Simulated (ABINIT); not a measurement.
**Positron calculation of Cu (part 1 of 2)**

Cu (Fm-3m, 1 atom in the cell), computed with Kohn-Sham DFT of a periodic cell, LDA, JTH PAW LDA v2.0, no spin polarisation (ABINIT 10.8.3).

The structure derives from an entry of the Crystallography Open Database.

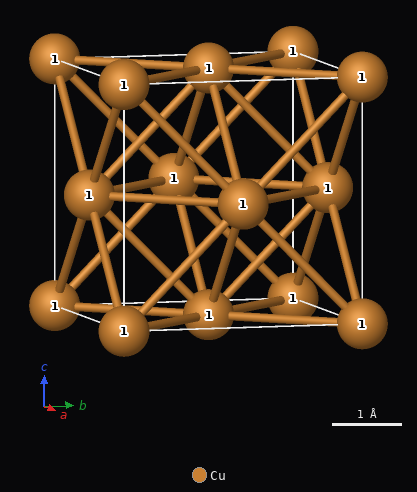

**Figure 1.** The input geometry (ball-and-stick view of the cell 4 times as large as that of the calculation, set on its symmetry axes, seen slightly off an axis; atoms are numbered from 1 in the order of the input).

### Input
```
# Datasets
ndtset 2

# Pseudopotentials
pp_dirpath "./"
pseudos "Cu.LDA_PW-JTH.xml"

# Structure
acell 3*1.0
rprim
     0.0000000000     3.4156799703     3.4156799703
     3.4156799703     0.0000000000     3.4156799703
     3.4156799703     3.4156799703     0.0000000000
ntypat 1
znucl 29
natom 1
typat 1
xred
            0.0            0.0            0.0

# Plane-wave basis
ecut 408.170794 eV
pawecutdg 30.0

# Exchange and correlation
ixc 7

# SCF cycle
nstep 80

# Output
iomode 3
prteig 0
prtebands 0
prtwf 0

# Dataset 1: electrons
kptopt1 1
ngkpt1 9 9 9
nshiftk1 1
shiftk1 0.0 0.0 0.0
nband1 14
occopt1 3
tsmear1 0.1 eV
tolvrs1 1.0e-10
prtden1 1

# Dataset 2: positron in the electrons' density
positron2 1
ixcpositron2 11
getden2 1
kptopt2 0
nkpt2 1
kpt2 0.0 0.0 0.0
nband2 1
occopt2 2
occ2 1.0
posocc2 1.0
toldfe2 1.0e-9
optforces2 0
optstress2 0
prtden2 0
```

Machine: 1 thread of Arm Neoverse V1, 24 GiB of memory available, shared host.

Launched with:
```bash
abinit run.abi > log 2>&1
```

### What the program printed
```
.Version 10.8.3 of ABINIT
 DATASET    1 : space group Fm -3 m (#225); Bravais cF (face-center cubic)
================================================================================
 Values of the parameters that define the memory need for DATASET  1.
     intxc =       0    ionmov =       0      iscf =      17    lmnmax =      18
     lnmax =       6     mgfft =      18  mpssoang =       3    mqgrid =    3001
     natom =       1  nloc_mem =       2    nspden =       1   nspinor =       1
    nsppol =       1      nsym =      48    n1xccc =       1    ntypat =       1
    occopt =       3   xclevel =       1
       mpw =         227          nfft =        5832          nkpt =          35
 PAW method is used; the additional fine FFT grid is defined by:
   mgfftf=        24    nfftf =     13824
================================================================================
================================================================================

 DATASET    2 : space group Fm -3 m (#225); Bravais cF (face-center cubic)
================================================================================
 Values of the parameters that define the memory need for DATASET  2.
     intxc =       0    ionmov =       0      iscf =      17    lmnmax =      18
     lnmax =       6     mgfft =      18  mpssoang =       3    mqgrid =    3001
     natom =       1  nloc_mem =       2    nspden =       1   nspinor =       1
    nsppol =       1      nsym =      48    n1xccc =       1    ntypat =       1
    occopt =       2   xclevel =       1
       mpw =         115          nfft =        5832          nkpt =           1
 PAW method is used; the additional fine FFT grid is defined by:
   mgfftf=        24    nfftf =     13824
================================================================================
================================================================================

--------------------------------------------------------------------------------
------------- Echo of variables that govern the present computation ------------
--------------------------------------------------------------------------------
 -outvars: echo values of preprocessed input variables --------
            acell      1.0000000000E+00  1.0000000000E+00  1.0000000000E+00 Bohr
              amu      6.35460000E+01
             ecut      1.50000000E+01 Hartree
           getden1          0
           getden2          1
              ixc           7
      ixcpositron1          1
      ixcpositron2         11
           jdtset        1    2
           kptopt1          1
           kptopt2          0
         kptrlatt        9    0    0      0    9    0      0    0    9
          kptrlen1     4.34745084E+01
          kptrlen2     3.00000000E+01
            natom           1
            nband1         14
            nband2          1
           ndtset           2
            ngfft          18      18      18
          ngfftdg          24      24      24
             nkpt1         35
             nkpt2          1
            nstep          80
             nsym          48
           ntypat           1
           occopt1          3
           occopt2          2
        optforces1          2
        optforces2          0
        optstress1          1
        optstress2          0
        pawecutdg      3.00000000E+01 Hartree
         positron1          0
         positron2          1
           prtden1          1
           prtden2          0
        prtebands           0
           prteig           0
            prtwf           0
            rprim      0.0000000000E+00  3.4156799703E+00  3.4156799703E+00
                       3.4156799703E+00  0.0000000000E+00  3.4156799703E+00
                       3.4156799703E+00  3.4156799703E+00  0.0000000000E+00
           shiftk1     0.00000000E+00  0.00000000E+00  0.00000000E+00
           shiftk2     5.00000000E-01  5.00000000E-01  5.00000000E-01
          spgroup         225
           toldfe1     0.00000000E+00 Hartree
           toldfe2     1.00000000E-09 Hartree
           tolvrs1     1.00000000E-10
           tolvrs2     0.00000000E+00
           tsmear1     3.67493222E-03 Hartree
           tsmear2     1.00000000E-02 Hartree
            typat      1
           useylm           1
            znucl       29.00000

================================================================================

 chkinp: Checking input parameters for consistency, jdtset=   1.

 chkinp: Checking input parameters for consistency, jdtset=   2.

================================================================================
== DATASET  1 ==================================================================

--- !DatasetInfo
iteration_state: {dtset: 1, }
dimensions: {natom: 1, nkpt: 35, mband: 14, nsppol: 1, nspinor: 1, nspden: 1, mpw: 227, }
cutoff_energies: {ecut:  15.0, pawecutdg:  30.0, }
electrons: {nelect:   1.90000000E+01, charge:   0.00000000E+00, occopt:   3.00000000E+00, tsmear:   3.67493222E-03, }
meta: {optdriver: 0, ionmov: 0, optcell: 0, iscf: 17, paral_kgb: 0, }
...

 Exchange-correlation functional for the present dataset will be:
  LDA: Perdew-Wang 92 LSD fit to Ceperley-Alder data - ixc=7
  J.P.Perdew and Y.Wang, PRB 45, 13244 (1992)

 Real(R)+Recip(G) space primitive vectors, cartesian coordinates (Bohr,Bohr^-1):
 R(1)=  0.0000000  3.4156800  3.4156800  G(1)= -0.1463837  0.1463837  0.1463837
 R(2)=  3.4156800  0.0000000  3.4156800  G(2)=  0.1463837 -0.1463837  0.1463837
 R(3)=  3.4156800  3.4156800  0.0000000  G(3)=  0.1463837  0.1463837 -0.1463837
 Unit cell volume ucvol=  7.9700586E+01 bohr^3
 Angles (23,13,12)=  6.00000000E+01  6.00000000E+01  6.00000000E+01 degrees

 Coarse grid specifications (used for wave-functions):

 getcut: wavevector=  0.0000  0.0000  0.0000  ngfft=  18  18  18
         ecut(hartree)=     15.000   => boxcut(ratio)=   2.14391

 Fine grid specifications (used for densities):

 getcut: wavevector=  0.0000  0.0000  0.0000  ngfft=  24  24  24
         ecut(hartree)=     30.000   => boxcut(ratio)=   2.01508

--- Pseudopotential description ------------------------------------------------
- pspini: atom type   1  psp file is ./Cu.LDA_PW-JTH.xml
 Pseudopotential format is: paw10
 basis_size (lnmax)=  6 (lmn_size= 18), orbitals=   0   0   1   1   2   2
 Spheres core radius: rc_sph= 2.00090475
 Shapefunction is SIN type: shapef(r)=[sin(pi*r/rshp)/(pi*r/rshp)]**2
 Radius for shape functions =  1.80603571
 Compensation charge density is not taken into account in XC energy/potential

   6.90398489E+02                                ecore*ucvol(ha*bohr**3)
--------------------------------------------------------------------------------

================================================================================

--- !BeginCycle
iteration_state: {dtset: 1, }
solver: {iscf: 17, nstep: 80, nline: 4, wfoptalg: 10, }
tolerances: {tolvrs: 1.00E-10, }
...

     iter   Etot(hartree)      deltaE(h)  residm     nres2
 ETOT  1  -195.50354219535    -1.955E+02 4.172E+01 7.519E+00
 ETOT  2  -198.23739860743    -2.734E+00 1.352E-01 2.721E+01
 ETOT  3  -198.11552367661     1.219E-01 8.274E-02 2.140E+00
 ETOT  4  -198.09935844450     1.617E-02 1.050E-01 3.950E-01
 ETOT  5  -198.09606697646     3.291E-03 9.012E-04 1.736E-01
 ETOT  6  -198.09439897767     1.668E-03 7.125E-04 2.596E-03
 ETOT  7  -198.09437521123     2.377E-05 7.321E-05 2.355E-04
 ETOT  8  -198.09437276623     2.445E-06 5.176E-05 5.740E-05
 ETOT  9  -198.09437247671     2.895E-07 5.609E-05 8.631E-07
 ETOT 10  -198.09437247870    -1.989E-09 9.309E-06 1.845E-08
 ETOT 11  -198.09437247884    -1.455E-10 2.024E-05 9.653E-09
 ETOT 12  -198.09437247884    -2.558E-13 5.718E-06 2.904E-09
 ETOT 13  -198.09437247882     2.240E-11 7.851E-06 7.865E-11

 At SCF step   13       nres2   =  7.87E-11 < tolvrs=  1.00E-10 =>converged.

 Cartesian components of stress tensor (hartree/bohr^3)
  sigma(1 1)=  5.55899850E-04  sigma(3 2)=  0.00000000E+00
  sigma(2 2)=  5.55899850E-04  sigma(3 1)=  0.00000000E+00
  sigma(3 3)=  5.55899850E-04  sigma(2 1)=  0.00000000E+00

--- !ResultsGS
iteration_state: {dtset: 1, }
comment   : Summary of ground state results
lattice_vectors:
- [  0.0000000,   3.4156800,   3.4156800, ]
- [  3.4156800,   0.0000000,   3.4156800, ]
- [  3.4156800,   3.4156800,   0.0000000, ]
lattice_lengths: [   4.83050,    4.83050,    4.83050, ]
lattice_angles: [ 60.000,  60.000,  60.000, ] # degrees, (23, 13, 12)
lattice_volume:   7.9700586E+01
convergence: {deltae:  2.240E-11, res2:  7.865E-11, residm:  7.851E-06, diffor: null, }
etotal    :  -1.98094372E+02
entropy   :   0.00000000E+00
fermie    :   2.58444540E-01
cartesian_stress_tensor: # hartree/bohr^3
- [  5.55899850E-04,   0.00000000E+00,   0.00000000E+00, ]
- [  0.00000000E+00,   5.55899850E-04,   0.00000000E+00, ]
- [  0.00000000E+00,   0.00000000E+00,   5.55899850E-04, ]
pressure_GPa:  -1.6355E+01
xred      :
- [  0.0000E+00,   0.0000E+00,   0.0000E+00, Cu]
cartesian_forces: # hartree/bohr
- [ -0.00000000E+00,  -0.00000000E+00,  -0.00000000E+00, ]
force_length_stats: {min:   0.00000000E+00, max:   0.00000000E+00, mean:   0.00000000E+00, }
...

 Integrated electronic density in atomic spheres:
 ------------------------------------------------
 Atom  Sphere_radius  Integrated_density
    1        2.00090         17.35942096

================================================================================

 ----iterations are completed or convergence reached----

 Mean square residual over all n,k,spin=   16.069E-09; max=  78.509E-07
 reduced coordinates (array xred) for    1 atoms
       0.000000000000      0.000000000000      0.000000000000
 rms dE/dt=  0.0000E+00; max dE/dt=  0.0000E+00; dE/dt below (all hartree)
    1       0.000000000000      0.000000000000      0.000000000000

 cartesian coordinates (angstrom) at end:
    1      0.00000000000000     0.00000000000000     0.00000000000000
```
